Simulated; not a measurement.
# Structural relaxation of I-4 (COD entry) Al2CdS4, size series (168 atoms)

How does I-4 (COD entry) Al2CdS4, size series (168 atoms) relax, and what do bonds, charges and levels look like afterwards?

Method: Kohn-Sham DFT, PBE, PAW (set soft_2), plane waves.

## 1. Starting point

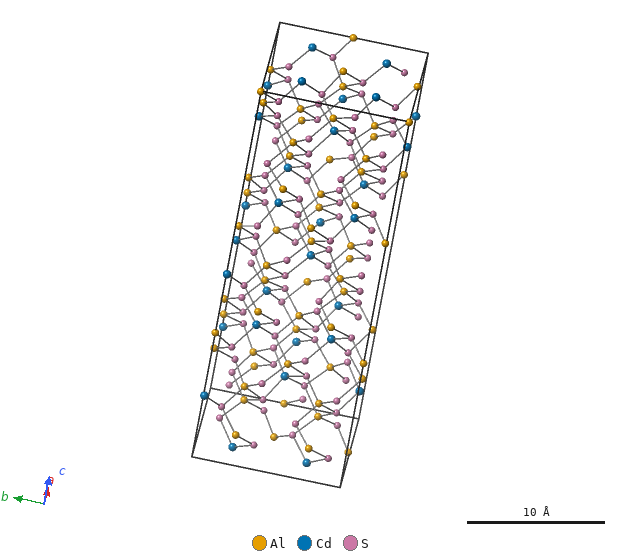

The starting structure, seen from a free direction (aluminium orange, cadmium blue, sulfur pink). Bonds to atoms that aren't drawn are left out. Some periodic images of atoms are drawn too.

The cell holds 168 atoms: 48 Al, 24 Cd and 96 S. Its edges and angles: a = 11.128 Å, b = 11.128 Å, c = 30.960 Å, α = 90.0°, β = 90.0°, γ = 90.0°. It derives from Al2CdS4 (I-4, COD entry), repeated 2×2×3. I-4 (COD entry) Al2CdS4 (cell 5.564, 5.564, 10.32, 90, 90, 90), 2 x 2 x 3 conventional cells; every coordinate displaced by a Gaussian of 0.08 Å.

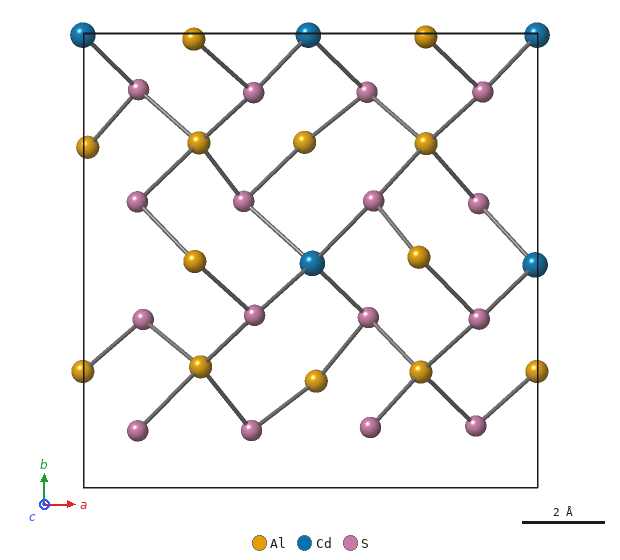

A slice 6 Å thick through the middle of the cell.

What the set-up can't give: Only the Γ point is sampled, in a cell whose shortest periodic width is 11 Å.

## 2. Single point at the start

A single point comes first, to see the forces before anything moves.

Input file input.yaml:

```yaml
crystal:
  lattice:
    - [11.128, 0.0, 0.0]
    - [0.0, 11.128, 0.0]
    - [0.0, 0.0, 30.96]
  atoms:
    - { symbol: Al, position: [0.00761, 0.25193, 0.08407] }
    - { symbol: Al, position: [0.24717, 0.99757, 0.25081] }
    - { symbol: Al, position: [0.01222, 0.00187, 0.99639] }
    - { symbol: Al, position: [0.24541, 0.24954, 0.16266] }
    - { symbol: Cd, position: [0.2492, 0.25611, 0.99919] }
    - { symbol: Cd, position: [0.99832, 0.99383, 0.16843] }
    - { symbol: S, position: [0.13999, 0.11753, 0.04345] }
    - { symbol: S, position: [0.38062, 0.38684, 0.03949] }
    - { symbol: S, position: [0.12336, 0.387, 0.29028] }
    - { symbol: S, position: [0.36543, 0.12688, 0.28935] }
    - { symbol: S, position: [0.36116, 0.36889, 0.20606] }
    - { symbol: S, position: [0.11665, 0.13245, 0.20344] }
    - { symbol: S, position: [0.37323, 0.1298, 0.12344] }
    - { symbol: S, position: [0.1304, 0.37355, 0.11844] }
    - { symbol: Al, position: [0.99817, 0.25574, 0.41687] }
    - { symbol: Al, position: [0.24261, 0.98746, 0.58671] }
    - { symbol: Al, position: [0.00519, 0.00063, 0.33842] }
    - { symbol: Al, position: [0.25757, 0.266, 0.50005] }
    - { symbol: Cd, position: [0.25418, 0.24919, 0.33721] }
    - { symbol: Cd, position: [0.99843, 0.99635, 0.49988] }
    - { symbol: S, position: [0.13143, 0.11549, 0.37498] }
    - { symbol: S, position: [0.36916, 0.37919, 0.38087] }
    - { symbol: S, position: [0.12607, 0.37157, 0.61953] }
    - { symbol: S, position: [0.37072, 0.12484, 0.62341] }
    - { symbol: S, position: [0.37637, 0.3793, 0.54814] }
    - { symbol: S, position: [0.11905, 0.12501, 0.54644] }
    - { symbol: S, position: [0.36959, 0.12584, 0.45679] }
    - { symbol: S, position: [0.1311, 0.37021, 0.45328] }
    - { symbol: Al, position: [0.99777, 0.24839, 0.75086] }
    - { symbol: Al, position: [0.27072, 0.98138, 0.91886] }
    - { symbol: Al, position: [0.00048, 0.00661, 0.6671] }
    - { symbol: Al, position: [0.26489, 0.24612, 0.82869] }
    [... 130 atom lines left out ...]
    - { symbol: S, position: [0.63236, 0.87375, 0.95837] }
    - { symbol: S, position: [0.87849, 0.60915, 0.96002] }
    - { symbol: S, position: [0.87892, 0.87265, 0.87712] }
    - { symbol: S, position: [0.62538, 0.63412, 0.87795] }
    - { symbol: S, position: [0.86147, 0.63232, 0.79104] }
    - { symbol: S, position: [0.63473, 0.87781, 0.79618] }
kpoints:
  mp_grid: { grid: [1, 1, 1] }
hamiltonian:
  xc: pbe
scf:
  occupations: { method: fermi_dirac, width: 0.025 }
output:
  forces: true
  stress: true
  populations: intrinsic
  dos:
    method: { smearing: { sigma: 0.15 } }
    de: 0.1
    projected: { site_lists: { Al: [Al], Cd: [Cd], S: [S] } }
  eigenvalues: true
```

Run with:

```
$ dft run input.yaml --threads 8 --pin off --max-ram 15872MiB --backend cpu --events-out ev --progress --plain --runs-dir out
```

Numbers of over 12 decimals in the logs are rounded to 6 here.

What it wrote:

```text
Engine: dft, x86_64-unknown-linux-gnu
Pseudopotentials: kind: paw
Pseudopotential: Al, paw, valence charge 3, recommended cutoff 420 eV (normal), Al.paw
Pseudopotential: Cd, paw, valence charge 20, recommended cutoff 420 eV (normal), Cd.paw
Pseudopotential: S, paw, valence charge 6, recommended cutoff 420 eV (normal), S.paw
[... 5 lines on functional and potentials left out ...]
Crystal: 168 atoms, lattice volume = 3833.851 Å³
Basis set: ecut = 420 eV, 74939 PW (Γ), exchange–correlation on 150×150×432 points (8 copies of the dense FFT grid, shifted against one another)
Bands: 768, of which v1, the nominal top of the filled ones, is band 600 counted from 1 (599 counted from 0)
Symmetry: 1 space group operations
Space group: P1 (ITA 1), of the structure as read, at distance tolerance 1.6e-4 Å
k-points: 1
[... 7 lines on functional and potentials left out ...]
Initial density: superposition of atomic densities (neutral atoms: chi_scale 0, normalization atom), corrected by the library's trained network
Initial wavefunctions: pseudopotential atomic-orbital guess
Functional: x = pbe(κ = 0.804, μ = 0.219515), c = pbe(β = 0.066725)
SCF iter   1: F=—  HF=-310643.092026 eV  |F-HF|=—  |Δ(HF+E_count)|=         —  Δρ=8.75e-4  dr2=1.40e-1  ethr=1.77e-3  ⟨swp⟩=6.0  Hψ=3038  notcnv=0  defer=118
preconditioner: auto → Resta (q_TF=auto, 2.248 Å⁻¹)  ε∞=4.5  [insulator: Δε(μ)=2.107 eV  Ē_g=10.242 eV  σ=0.025 eV  W_gap=1.00  n_scr=714 (ndim 8)  ℏωp=19.0 eV  f_vac=0.004  D(μ)=0.00/eV (n_scr^D=0)  ε∞_Penn≈4.5]
SCF iter   2: F=—  HF=-310643.137481 eV  |F-HF|=—  |Δ(HF+E_count)|=   4.55e-2  Δρ=5.01e-4  dr2=7.27e-2  ethr=1.17e-5  ⟨swp⟩=2.0  Hψ=1390  notcnv=0  defer=143
SCF iter   3: F=—  HF=-310643.134188 eV  |F-HF|=—  |Δ(HF+E_count)|=   3.29e-3  Δρ=3.53e-4  dr2=1.50e-2  ethr=6.06e-6  ⟨swp⟩=2.0  Hψ=836  notcnv=0  defer=143
SCF iter   4: F=—  HF=-310643.130641 eV  |F-HF|=—  |Δ(HF+E_count)|=   3.55e-3  Δρ=1.59e-4  dr2=2.49e-3  ethr=1.25e-6  ⟨swp⟩=2.0  Hψ=1013  notcnv=0  defer=143
SCF iter   5: F=—  HF=-310643.130464 eV  |F-HF|=—  |Δ(HF+E_count)|=   1.76e-4  Δρ=8.34e-5  dr2=3.23e-4  ethr=2.08e-7  ⟨swp⟩=2.0  Hψ=1012  notcnv=0  defer=143
SCF iter   6: F=—  HF=-310643.130749 eV  |F-HF|=—  |Δ(HF+E_count)|=   2.84e-4  Δρ=1.63e-5  dr2=1.39e-5  ethr=2.69e-8  ⟨swp⟩=2.0  Hψ=1175  notcnv=0  defer=143
SCF iter   7: F=—  HF=-310643.129318 eV  |F-HF|=—  |Δ(HF+E_count)|=   1.43e-3  Δρ=6.05e-6  dr2=1.51e-6  ethr=1.16e-9  ⟨swp⟩=2.0  Hψ=1272  notcnv=0  defer=163
SCF iter   8: F=—  HF=-310643.129318 eV  |F-HF|=—  |Δ(HF+E_count)|=   3.97e-7  Δρ=2.46e-6  dr2=1.88e-7  ethr=1.26e-10  ⟨swp⟩=2.0  Hψ=1205  notcnv=0  defer=163
SCF iter   9: F=-310643.129318 eV  HF=-310643.129318 eV  |F-HF|=1.57e-9  |Δ(HF+E_count)|=   1.68e-8  Δρ=6.53e-7  dr2=1.43e-8  ethr=8.33e-12  ⟨swp⟩=12.0  Hψ=4363  notcnv=0
SCF 1 converged in 9 iterations: F = -310643.129318 eV  dr2 = 1.43e-8
  greatest PAW one-centre occupation: 1.000 electrons in one spin orbital (limit 2), on the Cd atom at site 116 (counted from 0), in its partial waves of l = 0
SCF converged after 9 iterations
Free energy (F): -310643.129318 eV
Harris-Foulkes:  -310643.129318 eV  (|F-HF|=1.57e-9)
Internal energy: -310643.129318 eV  (E = F + TS)
E sigma→0 (E₀):  -310643.129318 eV
Fermi energy:    5.942289 eV
--- Per-component energies (eV) ---
  E_band       = -13662.405990
  E_kinetic    = 23494.286150
  E_local      = -130550.039098  (includes V_loc(G=0)·N_el)
  E_nonlocal   = 4000.050679
  E_hartree    = 59046.461030
  E_xc         = -15482.266878
  E_vxc        = -15116.374154  (∫ρ·V_xc dr)
  E_paw        = -178043.754127  (= ΣΔE_a)
  E_vpaw       = -13583.244180  (= ΣTr[D̂ρ^β])
  E_aug_tail   = 0.000384  (compensation charges beyond the density's cutoff)
  E_ewald      = -73107.867460
  E_smearing   = -0.000000  (= −TS)
  E_closure    = 0.000000  (closes the sum)
  Σ components = -310643.129318   (vs F -310643.129318, Δ=0.00e0)
--- Forces (eV/Å), atoms counted from 1 ---
  atom   1  Al    -0.97009494    -0.65675836    -0.82866107
  atom   2  Al    -0.41520709    -0.08054695    -0.77432730
  atom   3  Al    -1.31063011     1.10050639     1.88603695
  atom   4  Al    -0.38307417     0.17885882     0.00395225
  atom   5  Cd     1.00328756    -0.63334990     1.00831550
  atom   6  Cd    -1.09021774    -0.19691903    -0.92879010
  atom   7  S     -2.24457527    -0.73924966     0.80169868
  atom   8  S      1.27672210     0.08457845     1.13082780
  atom   9  S     -0.60255829     0.77403647     0.09080919
  atom  10  S      1.77470347    -1.99939871    -0.59682605
  atom  11  S     -0.51706720     0.10499389     0.69564270
  atom  12  S      2.55229519     0.87231079     1.90469492
  atom  13  S     -0.65846921     0.99492408    -0.90163244
  atom  14  S      0.65003010    -0.37018812     0.51344920
[...]
atom 167  S      0.00836998     0.21980028    -0.74824635
  atom 168  S     -0.26957502    -1.47503561    -2.45822977
  max |Σ_I F_I| component: 1.31e-5 eV/Å
--- Stress (GPa, compression-positive) ---
        0.826275       0.064447      -0.207548
        0.064450       0.952238       0.626939
       -0.207545       0.626941       1.926529
  P = ⅓ Tr σ = 1.2350 GPa (12.350 kbar)
--- Band table (eV) ---
  k-point 0: bands = ["-97.0704", "-96.9549", "-96.9368", "-96.9143", [... 752 levels ...], "10.9069", "10.9178", "10.9305", "10.9373", "10.9586", "10.9762", "10.9926", "11.0040", "11.0243", "11.0374", "11.0459", "11.0705"]
--- intrinsic populations: 168 sites ---
  site symbol       q [e]
     0     Al      2.4725
     1     Al      2.4799
     2     Al      2.4260
[...]
167      S      6.6159
  spilling = -0.000000 (of n_electrons = 1200.000000)
```

Wall time 28 s (8 threads of AMD EPYC 9R45, shared host); peak memory 6.6 GiB; 3.4 min of CPU time.

The run gave:

```
free energy                                      : -310643.1293 eV
free energy per atom                             : -1849.0662 eV/atom
SCF cycles                                       : 9
pressure                                         : 1.235 GPa
r.m.s. force component                           : 1.173 eV/Å
longest force                                    : 4.677 eV/Å
Fermi energy                                     : 5.942 eV
gap (highest filled to lowest empty level) : 2.017 eV
```

The r.m.s. force component of 1.2 eV/Å and the pressure of 1.2 GPa set the starting point.

Length of the force by element:

| element | coordination | atoms | mean length of the force (eV/Å) | spread | least | most |
| --- | --- | --- | --- | --- | --- | --- |
| Al | all | 48 | 1.52 | 0.838 | 0.416 | 4.56 |
| Cd | all | 24 | 1.35 | 0.442 | 0.577 | 2.44 |
| S | all | 96 | 2.11 | 0.876 | 0.720 | 4.68 |

## 3. Cell and atoms relaxed

Cell and atoms are freed together, to release stress as well as forces.

input.yaml, the sections that differ from step 2:

```yaml
output:
  forces: true
relax:
  f_tol: 0.05
  max_steps: 81
  cell: {}
# crystal, kpoints, hamiltonian, scf: as in step 2
```

What it wrote:

```text
[...]
Crystal: 168 atoms, lattice volume = 3833.851 Å³
Basis set: ecut = 420 eV, 74939 PW (Γ), exchange–correlation on 150×150×432 points (8 copies of the dense FFT grid, shifted against one another)
Bands: 768, of which v1, the nominal top of the filled ones, is band 600 counted from 1 (599 counted from 0)
Symmetry: 1 space group operations
[...]
k-points: 1
[...]
SCF iter   1: F=—  HF=-310643.092024 eV  |F-HF|=—  |Δ(HF+E_count)|=         —  Δρ=8.75e-4  dr2=1.40e-1  ethr=1.77e-3  ⟨swp⟩=6.0  Hψ=3038  notcnv=0  defer=118
[...]
SCF iter   9: F=-310643.129318 eV  HF=-310643.129318 eV  |F-HF|=1.51e-9  |Δ(HF+E_count)|=   1.64e-8  Δρ=6.54e-7  dr2=1.43e-8  ethr=8.33e-12  ⟨swp⟩=3.0  Hψ=1972  notcnv=0
SCF 1 converged in 9 iterations: F = -310643.129318 eV  dr2 = 1.43e-8
[...]
relax step   1: F+E_penalty+E_count = -310643.12931840 eV  Δ(F+E_penalty+E_count) = +0.000e0 eV  max|allowed force component| = 3.604e0 eV/Å  Δτ_max = 0.0000 Å  P = +1.235 GPa  Ω = 3833.851 Å³  (9 SCF iters, dr2 threshold 1.00e-7 eV, accepted)
[...]
relax step   2: F+E_penalty+E_count = -310663.87646853 eV  Δ(F+E_penalty+E_count) = -2.075e1 eV  max|allowed force component| = 1.314e0 eV/Å  Δτ_max = 0.1936 Å  P = -0.185 GPa  Ω = 3869.111 Å³  energy of the carried Pulay correction = -5.394e-3 eV  (7 SCF iters, dr2 threshold 1.68e-5 eV, accepted)
[...]
relax step   3: F+E_penalty+E_count = -310668.88565181 eV  Δ(F+E_penalty+E_count) = -5.009e0 eV  max|allowed force component| = 1.931e-1 eV/Å  Δτ_max = 0.2000 Å  P = -0.024 GPa  Ω = 3903.491 Å³  energy of the carried Pulay correction = -1.061e-2 eV  (7 SCF iters, dr2 threshold 1.68e-5 eV, accepted)
[...]
relax step   4: F+E_penalty+E_count = -310668.98814793 eV  Δ(F+E_penalty+E_count) = -1.025e-1 eV  max|allowed force component| = 1.748e-2 eV/Å  Δτ_max = 0.0370 Å  P = -0.003 GPa  Ω = 3920.827 Å³  energy of the carried Pulay correction = -1.322e-2 eV  (6 SCF iters, dr2 threshold 2.33e-6 eV, accepted)
[...]
relax step   5: F+E_penalty+E_count = -310669.00293293 eV  Δ(F+E_penalty+E_count) = -1.479e-2 eV  max|allowed force component| = 1.749e-2 eV/Å  Δτ_max = 0.0000 Å  P = -0.000 GPa  Ω = 3920.827 Å³  stress off target by 1.21e-2 GPa  SCF on the basis re-selected at this cell (its energy is not comparable with the rows above)  (6 SCF iters)
basis re-selected at this cell: Δ(F+E_penalty+E_count) = -1.479e-2 eV, ΔP = +0.003 GPa vs the last step (what re-selecting the basis moved, of the pressure what is left beyond the Pulay correction that the steps carried, after the strain that the cell walked since its last selection, [...]
SCF converged after 6 iterations
Free energy (F): -310669.002933 eV
[...]
Internal energy: -310669.002933 eV  (E = F + TS)
E sigma→0 (E₀):  -310669.002933 eV
Fermi energy:    5.394321 eV
[...]
--- Forces (eV/Å), atoms counted from 1 ---
  atom   1  Al    -0.00286317     0.00070621     0.00116995
  atom   2  Al     0.00355597     0.00297085    -0.00473700
  atom   3  Al    -0.00112106    -0.00233520     0.00369584
  atom   4  Al     0.00523856    -0.00088211    -0.00110577
  atom   5  Cd     0.00255657    -0.00050625    -0.00397268
  atom   6  Cd    -0.00661430     0.00046766    -0.00701392
  atom   7  S     -0.00515834    -0.00463134    -0.00176864
  atom   8  S      0.00051679     0.00909449    -0.00238305
  atom   9  S     -0.00415695    -0.00086705     0.00679880
  atom  10  S      0.00898528     0.00062723     0.01092068
  atom  11  S     -0.00128262    -0.00329014     0.00201663
  atom  12  S      0.00377551     0.00108213     0.00377498
  atom  13  S     -0.00721543     0.00224979     0.00355206
  atom  14  S      0.00060650    -0.00392651     0.00275996
[...]
atom 167  S     -0.00236724     0.00743858     0.00068189
  atom 168  S     -0.00089225    -0.00146605    -0.00898829
  max |Σ_I F_I| component: 7.72e-6 eV/Å
--- Stress (GPa, compression-positive) ---
        0.006043       0.000749       0.003163
        0.000748       0.004003      -0.002075
        0.003163      -0.002075      -0.011273
  P = ⅓ Tr σ = -0.0004 GPa (-0.004 kbar)
--- Relaxed structure (4 steps of the walk, 4 accepted, 1 SCFs on fresh bases) ---
  F+E_penalty+E_count = -310669.00293293 eV   max|allowed force component| = 1.749e-2 eV/Å   (the final SCF, on the basis selected at the relaxed cell)
  cell:  # Å, volume = 3920.8268 Å³
    - [11.287380, 3.3354741595678976e-5, -0.000346782]
    - [3.3354741595678976e-5, 11.288348, 0.000649079]
    - [-0.000964807, 0.00180585, 30.771886]
  atoms:
    - { symbol: Al, position: [-0.000653483, 0.250729, 0.083303] }
    - { symbol: Al, position: [0.249343, 1.000663, 0.249922] }
    - { symbol: Al, position: [-0.000444039, 0.000701014, 0.999982] }
    - { symbol: Al, position: [0.249362, 0.250862, 0.166577] }
[...]
- { symbol: S, position: [0.631055, 0.860335, 0.788808] }
```

The job ended after 84 s (8 threads; peak memory 6.6 GiB).

Relaxation path:

| step | energy less that of the first step (eV) | largest force component (eV/Å) | pressure (GPa) | volume (Å³) |
| --- | --- | --- | --- | --- |
| 1 | 0.0000 | 3.6036 | 1.24 | 3833.85 |
| 2 | -20.7472 | 1.3135 | -0.18 | 3869.11 |
| 3 | -25.7563 | 0.1931 | -0.02 | 3903.49 |
| 4 | -25.8588 | 0.0175 | 0.00 | 3920.83 |
| 5* | -25.8736 | 0.0175 | 0.00 | 3920.83 |

Relaxation steps marked * repeat the geometry before them on a plane-wave basis chosen anew for their cell, so energy and pressure can jump there.

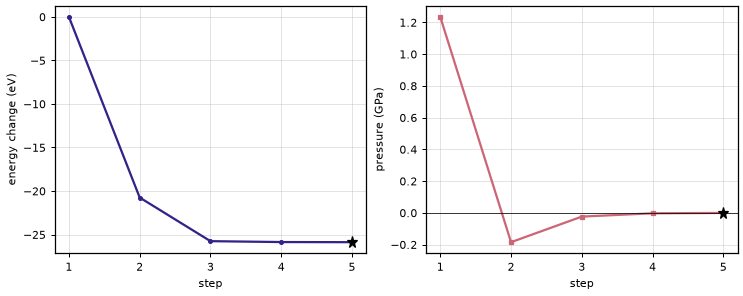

Energy and pressure along the relaxation. Stars mark steps on a basis chosen anew.

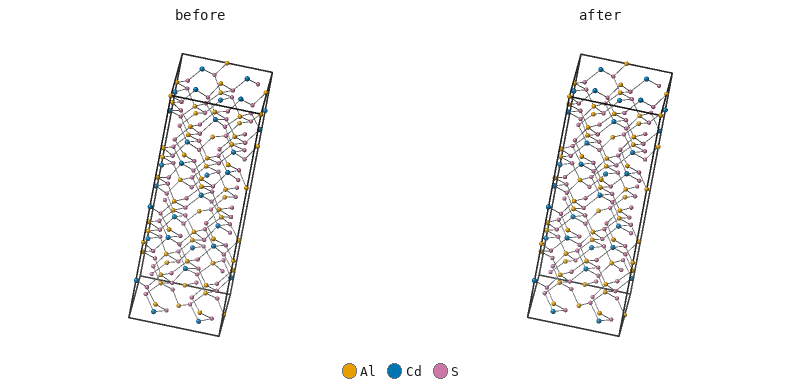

Before and after, at one scale. Bonds to atoms that aren't drawn are left out.

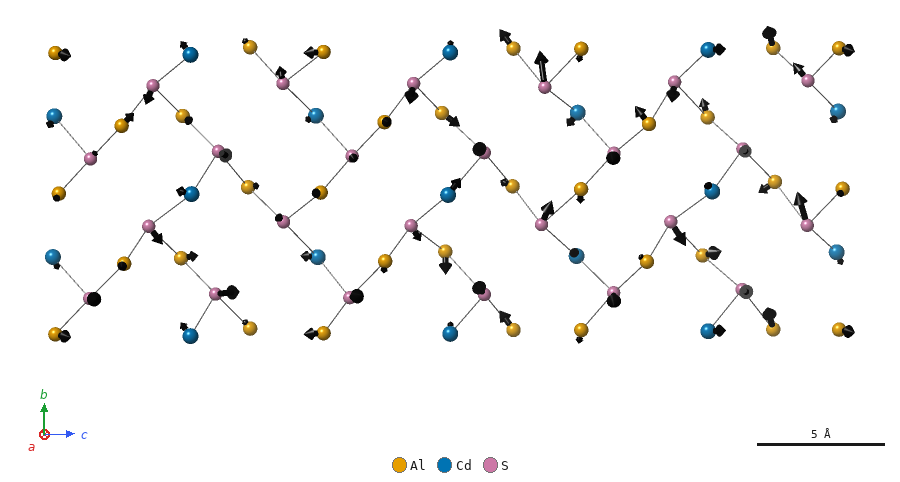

Displacements in the relaxation, exaggerated, measured against the changing cell; the longest in the cell stands for 0.36 Å. Drawn is a slice 4 Å thick, seen along the normal of the bc plane. Bonds to atoms that aren't drawn are left out.

| cell as run | before | after | change |
| --- | --- | --- | --- |
| a (Å) | 11.128 | 11.287 | +1.4 % |
| b (Å) | 11.128 | 11.288 | +1.4 % |
| c (Å) | 30.960 | 30.772 | -0.6 % |
| volume (Å³/atom) | 22.82 | 23.34 | +2.3 % |

The atoms that moved most (Å, as changes of fractional coordinates times the final cell):

| atom | dx | dy | dz | length |
| --- | --- | --- | --- | --- |
| S65 | 0.159 | 0.323 | -0.035 | 0.362 |
| S120 | 0.272 | 0.225 | 0.053 | 0.357 |
| S12 | 0.259 | -0.001 | 0.237 | 0.351 |
| S7 | -0.346 | 0.019 | 0.034 | 0.348 |
| Al30 | -0.239 | 0.217 | -0.069 | 0.330 |
| S53 | -0.260 | 0.161 | 0.123 | 0.330 |
| S37 | -0.049 | 0.310 | -0.094 | 0.328 |
| S136 | 0.025 | -0.325 | 0.001 | 0.326 |

The relaxation changed the energy by -154 meV/atom, and atoms moved by 0.18 Å r.m.s., 0.36 Å at most.

(Continued in part 2 of 2.)

[Logs are printed without paths, hosts, clocks, repeated set-up lines and the standing remarks that a program may print on its own settings, such as how far it seeks lower states.]

[Hosts, paths, dates, database ids (printed as entryN), source tags and the programs' standing remarks are cut or masked in the printed files.]
